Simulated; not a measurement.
Single-point calculation, with input and output: LiNbO3

LiNbO3 (R3c, 10 atoms in the cell), computed with DFT PBE, scalar-relativistic, plane waves, PAW, no spin polarisation.

The structure derives from an entry of the Crystallography Open Database. It belongs to a series of runs on one base structure; here: the database's cell and atoms. Figures and captions count atoms from 1; the log counts them from 0 in places.

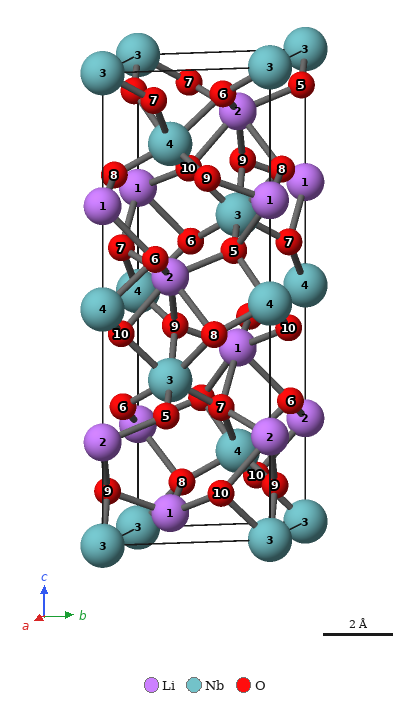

Fig. 1: The structure as given in the input (ball-and-stick view of the cell 3 times as large as that of the calculation, set on its symmetry axes, seen slightly off an axis; atoms are numbered from 1 in the order of the input).

Input:
```yaml
crystal:
  lattice:
    - [2.5758, 1.4871388234, 4.623]
    - [-2.5758, 1.4871388234, 4.623]
    - [0.0, -2.9742776468, 4.623]
  atoms:
    - { symbol: Li, position: [0.2815, 0.2815, 0.2815] }
    - { symbol: Li, position: [0.7815, 0.7815, 0.7815] }
    - { symbol: Nb, position: [5.5e-05, 5.5e-05, 5.5e-05] }
    - { symbol: Nb, position: [0.500055, 0.500055, 0.500055] }
    - { symbol: O, position: [0.11231, 0.35836, 0.71959] }
    - { symbol: O, position: [0.71959, 0.11231, 0.35836] }
    - { symbol: O, position: [0.35836, 0.71959, 0.11231] }
    - { symbol: O, position: [0.21959, 0.85836, 0.61231] }
    - { symbol: O, position: [0.85836, 0.61231, 0.21959] }
    - { symbol: O, position: [0.61231, 0.21959, 0.85836] }
basis:
  ecutwfc: 420
kpoints:
  mp_grid: { grid: [6, 6, 6] }
hamiltonian:
  xc: pbe
scf:
  occupations: { method: gaussian, width: 0.02 }
output:
  forces: true
  stress: true
  eigenvalues: true
  populations: true
```

Hardware: 2 threads of Intel Xeon @ 2.50GHz (Skylake/Cascade Lake), 189 GiB of memory available, shared host.

Command:
```bash
dft run input.yaml --threads 2 --pin off --max-ram 5120MiB --backend cpu --events-out ev --progress --plain --runs-dir out
```

Output:
```
Engine: dft, x86_64-unknown-linux-gnu
Pseudopotentials: kind: paw
Pseudopotential: Li, paw, valence charge 3, recommended cutoff 420 eV (normal), Li.paw
Pseudopotential: Nb, paw, valence charge 13, recommended cutoff 420 eV (normal), Nb.paw
Pseudopotential: O, paw, valence charge 6, recommended cutoff 420 eV (normal), O.paw
Functional definition: PBE
  parameter kappa = 0.804
  parameter beta = 0.06672455060314922
  exchange = pbe_x(kappa = kappa, mu = beta*pi^2/3)
  correlation = pbe_c(beta = beta)
Crystal: 10 atoms, lattice volume = 106.252 Å³
Basis set: ecut = 420 eV, 2091 PW (Γ), exchange–correlation on 80×80×80 points (8 copies of the dense FFT grid, shifted against one another)
Bands: 44, of which v1, the nominal top of the filled ones, is band 34 counted from 1 (33 counted from 0)
Symmetry: 6 space group operations
Space group: R3c (ITA 161), of the structure as read, at distance tolerance 4.7e-5 Å
k-points: 32 of 216 (time reversal used)
Non-local potential: Li, projectors of the file, l = 0: 3, l = 1: 2, l = 2: 1
Non-local potential: Nb, projectors of the file, l = 0: 3, l = 1: 2, l = 2: 2, l = 3: 1
Non-local potential: O, projectors of the file, l = 0: 2, l = 1: 2, l = 2: 1
PAW form: soft (Blöchl's): semilocal exchange-correlation on the pseudo side does not see the compensation charge
PAW one-centre angular grid: Li, 110 points (default); XC on 64 Gauss nodes
PAW one-centre angular grid: Nb, 590 points (default); XC on 64 Gauss nodes
PAW one-centre angular grid: O, 110 points (default); XC on 64 Gauss nodes
Initial density: superposition of atomic densities (neutral atoms: chi_scale 0, normalization atom), corrected by the library's trained network
Initial wavefunctions: pseudopotential atomic-orbital guess
Functional: x = pbe(κ = 0.804, μ = 0.2195149727645171), c = pbe(β = 0.06672455060314922)
SCF iter   1: F=—  HF=-12929.441105 eV  |F-HF|=—  |Δ(HF+E_count)|=         —  Δρ=1.57e-3  dr2=9.09e-4  ethr=1.77e-3  ⟨swp⟩=6.2  Hψ=5740  notcnv=0  defer=1
preconditioner: auto → Resta (q_TF=auto, 2.533 Å⁻¹)  ε∞=5.5  [insulator: Δε(μ)=3.601 eV  Ē_g=11.714 eV  σ=0.020 eV  W_gap=1.00  n_scr=26 (ndim 8)  ℏωp=25.0 eV  f_vac=0.019  D(μ)=0.00/eV (n_scr^D=0)  ε∞_Penn≈5.5]
SCF iter   2: F=—  HF=-12929.442629 eV  |F-HF|=—  |Δ(HF+E_count)|=   1.52e-3  Δρ=8.60e-4  dr2=2.61e-4  ethr=1.34e-6  ⟨swp⟩=2.0  Hψ=2535  notcnv=0  defer=104
SCF iter   3: F=—  HF=-12929.443259 eV  |F-HF|=—  |Δ(HF+E_count)|=   6.30e-4  Δρ=3.81e-4  dr2=9.66e-5  ethr=3.84e-7  ⟨swp⟩=2.1  Hψ=2039  notcnv=0  defer=104
SCF iter   4: F=—  HF=-12929.443337 eV  |F-HF|=—  |Δ(HF+E_count)|=   7.78e-5  Δρ=6.95e-5  dr2=5.81e-6  ethr=1.42e-7  ⟨swp⟩=2.0  Hψ=1859  notcnv=0  defer=104
SCF iter   5: F=—  HF=-12929.443342 eV  |F-HF|=—  |Δ(HF+E_count)|=   4.61e-6  Δρ=2.43e-5  dr2=8.34e-7  ethr=8.55e-9  ⟨swp⟩=2.1  Hψ=1883  notcnv=0  defer=104
SCF iter   6: F=-12929.443342 eV  HF=-12929.443342 eV  |F-HF|=7.29e-8  |Δ(HF+E_count)|=   8.34e-7  Δρ=8.53e-6  dr2=9.03e-8  ethr=1.47e-10  ⟨swp⟩=8.1  Hψ=6265  notcnv=0
SCF 1 converged in 6 iterations: F = -12929.443342 eV  dr2 = 9.03e-8
  greatest PAW one-centre occupation: 1.000 electrons in one spin orbital (limit 2), on the Li atom at site 1 (counted from 0), in its partial waves of l = 0
```

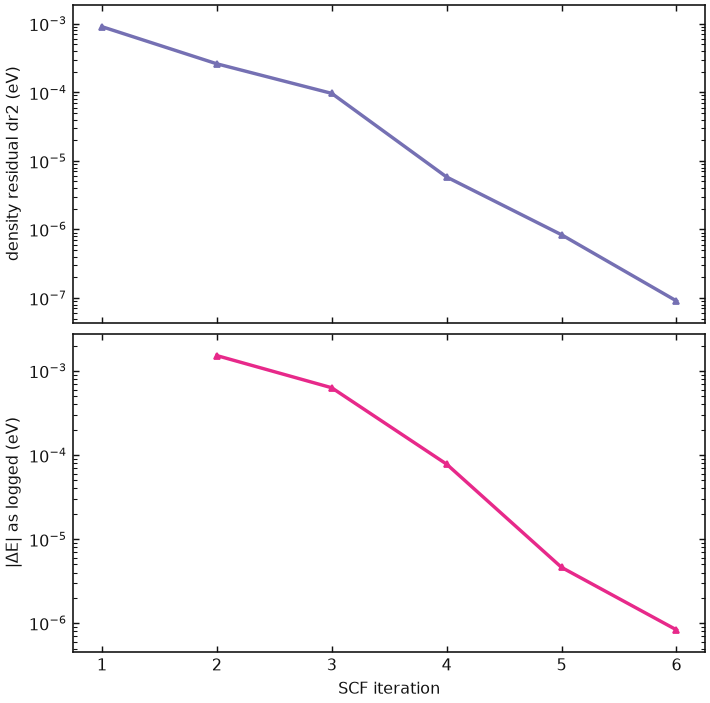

Fig. 2: Convergence of the self-consistent field: density residual dr2 and size of the energy change against the SCF iteration. The residual falls at every step.

```
SCF converged after 6 iterations
Free energy (F): -12929.443342 eV
Harris-Foulkes:  -12929.443342 eV  (|F-HF|=7.29e-8)
Internal energy: -12929.443342 eV  (E = F + TS)
E sigma→0 (E₀):  -12929.443342 eV
Fermi energy:    9.064490 eV
--- Per-component energies (eV) ---
  E_band       = -522.710774
  E_kinetic    = 1888.345323
  E_local      = -4295.002051  (includes V_loc(G=0)·N_el)
  E_nonlocal   = 450.284268
  E_hartree    = 1453.598218
  E_xc         = -818.445281
  E_vxc        = -1022.313231  (∫ρ·V_xc dr)
  E_paw        = -7134.324251  (= ΣΔE_a)
  E_vpaw       = -451.233443  (= ΣTr[D̂ρ^β])
  E_aug_tail   = 0.014761  (compensation charges beyond the density's cutoff)
  E_ewald      = -4473.914330
  E_smearing   = -0.000000  (= −TS)
  E_closure    = 0.000000  (closes the sum)
  Σ components = -12929.443342   (vs F -12929.443342, Δ=0.00e0)
--- Forces (eV/Å), atoms counted from 1 ---
  atom   1  Li     0.00000000     0.00000000     0.00481370
  atom   2  Li     0.00000000     0.00000000     0.00481370
  atom   3  Nb    -0.00000000     0.00000000    -0.08727799
  atom   4  Nb    -0.00000000    -0.00000000    -0.08727799
  atom   5  O     -0.18833888     0.07343773     0.02751080
  atom   6  O      0.03057050    -0.19982512     0.02751080
  atom   7  O      0.15776838     0.12638739     0.02751080
  atom   8  O     -0.15776838     0.12638739     0.02751080
  atom   9  O      0.18833888     0.07343773     0.02751080
  atom  10  O     -0.03057050    -0.19982512     0.02751080
  max |Σ_I F_I| component: 1.36e-4 eV/Å
--- Stress (GPa, compression-positive) ---
        4.711277       0.000000       0.000000
        0.000000       4.711277       0.000000
        0.000000       0.000000       4.483332
  P = ⅓ Tr σ = 4.6353 GPa (46.353 kbar)
--- Band table (eV; the first three rows and the last of 32) ---
  k-point 0: bands = ["-46.8466", "-46.8315", "-35.3449", "-35.3423", "-23.1809", "-23.1809", "-23.0990", "-23.0205", "-23.0205", "-22.9103", "-9.6999", "-9.0316", "-9.0316", "-8.1279", "-7.9116", "-7.9116", "2.8401", "2.8401", "3.0365", "3.0980", "3.0980", "4.0034", "5.1553", "5.2432", "5.2432", "6.0420", "6.3691", "6.3691", "6.5625", "6.5643", "6.5643", "6.7834", "7.2529", "7.2529", "10.8730", "10.8730", "11.3421", "12.4544", "12.4544", "12.6253", "14.5521", "14.9812", "14.9812", "17.2808"]
  k-point 1: bands = ["-46.8455", "-46.8325", "-35.3447", "-35.3425", "-23.1721", "-23.1707", "-23.0861", "-23.0329", "-23.0318", "-22.9228", "-9.5909", "-8.9708", "-8.9689", "-8.2026", "-8.0194", "-7.9990", "2.7643", "2.8629", "3.1833", "3.3578", "3.3814", "4.0757", "4.8326", "4.9611", "5.0375", "6.0101", "6.1317", "6.4177", "6.4388", "6.7467", "6.7523", "6.8378", "7.1206", "7.1740", "10.9214", "10.9307", "11.3382", "12.3639", "12.5949", "12.6022", "14.8785", "14.9481", "15.0878", "17.1880"]
  k-point 2: bands = ["-46.8428", "-46.8352", "-35.3443", "-35.3430", "-23.1462", "-23.1425", "-23.0656", "-23.0625", "-23.0512", "-22.9572", "-9.2908", "-8.8076", "-8.7958", "-8.4345", "-8.2741", "-8.2232", "2.8961", "3.0692", "3.4465", "3.8527", "3.9146", "4.1575", "4.1795", "4.5529", "4.7961", "5.4489", "5.8190", "6.1445", "6.6816", "6.7496", "6.7809", "6.9205", "7.0375", "7.1746", "10.9558", "11.1822", "11.6773", "11.9957", "12.4976", "12.5282", "15.1259", "15.4713", "15.6650", "16.9760"]
  k-point 31: bands = ["-46.8390", "-46.8390", "-35.3436", "-35.3436", "-23.1022", "-23.1022", "-23.1022", "-23.1022", "-23.0079", "-23.0079", "-8.9556", "-8.9556", "-8.5009", "-8.5009", "-8.5009", "-8.5009", "3.7839", "3.7839", "3.7839", "3.7839", "3.9842", "3.9842", "4.6012", "4.6012", "4.6012", "4.6012", "5.0215", "5.0215", "6.6522", "6.6522", "6.9415", "6.9415", "6.9415", "6.9415", "11.9261", "11.9261", "12.1249", "12.1249", "12.1249", "12.1249", "15.9509", "15.9509", "15.9509", "15.9509"]
--- Löwdin populations: 10 sites ---
  site symbol       q [e]
     0     Li      2.2629
     1     Li      2.2629
     2     Nb     11.4818
     3     Nb     11.4818
     4      O      6.6898
     5      O      6.6898
     6      O      6.6898
     7      O      6.6898
     8      O      6.6898
     9      O      6.6898
  spilling = 0.005470 (of n_electrons = 68.000000)
```

File populations.tsv:
```
# site	symbol	l	j	q
# orbitals = lowdin
# n_electrons = 68.000000
# spilling = 0.005470
0	Li	0_1S	-	1.967709
0	Li	0_2S	-	0.295230
1	Li	0_1S	-	1.967709
1	Li	0_2S	-	0.295230
2	Nb	0_4S	-	1.914787
2	Nb	0_5S	-	0.430077
2	Nb	1_4P	-	5.971239
2	Nb	2_4D	-	3.165672
3	Nb	0_4S	-	1.914787
3	Nb	0_5S	-	0.430077
3	Nb	1_4P	-	5.971239
3	Nb	2_4D	-	3.165672
4	O	0_2S	-	1.739412
4	O	1_2P	-	4.950360
5	O	0_2S	-	1.739412
5	O	1_2P	-	4.950360
6	O	0_2S	-	1.739412
6	O	1_2P	-	4.950360
7	O	0_2S	-	1.739412
7	O	1_2P	-	4.950360
8	O	0_2S	-	1.739412
8	O	1_2P	-	4.950360
9	O	0_2S	-	1.739412
9	O	1_2P	-	4.950360
```

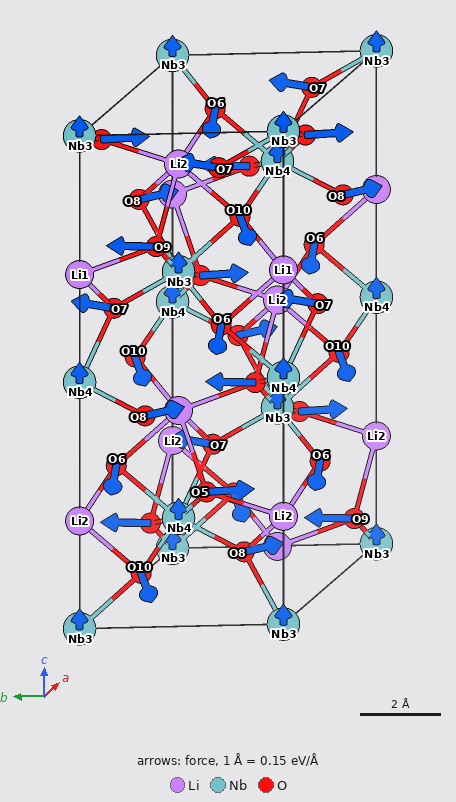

Fig. 3: Forces on the atoms as blue arrows (ball-and-stick view of the cell 3 times as large as that of the calculation, set on its symmetry axes, seen at an oblique angle; atoms are numbered from 1 in the order of the input); the smallest are left out. The largest act on all 6 O atoms (0.20 eV/Å); Nb3, Nb4 (0.09 eV/Å). The geometry is not a stationary point of this energy.

Key numbers:

| quantity | value |
| --- | --- |
| outcome | converged |
| space group (tolerance 0.01 Å) | R3c (161) |
| electrons treated | 68 |
| free energy | −12929.4433 eV |
| Fermi energy | 9.064 eV |
| gap on the k-point mesh | 3.61 eV |
| pressure | 4.64 GPa |
| largest force (length of the vector) | 0.204 eV/Å |
| wall time | 17 s (CPU time 31 s) |
| peak memory | 0.45 GiB |
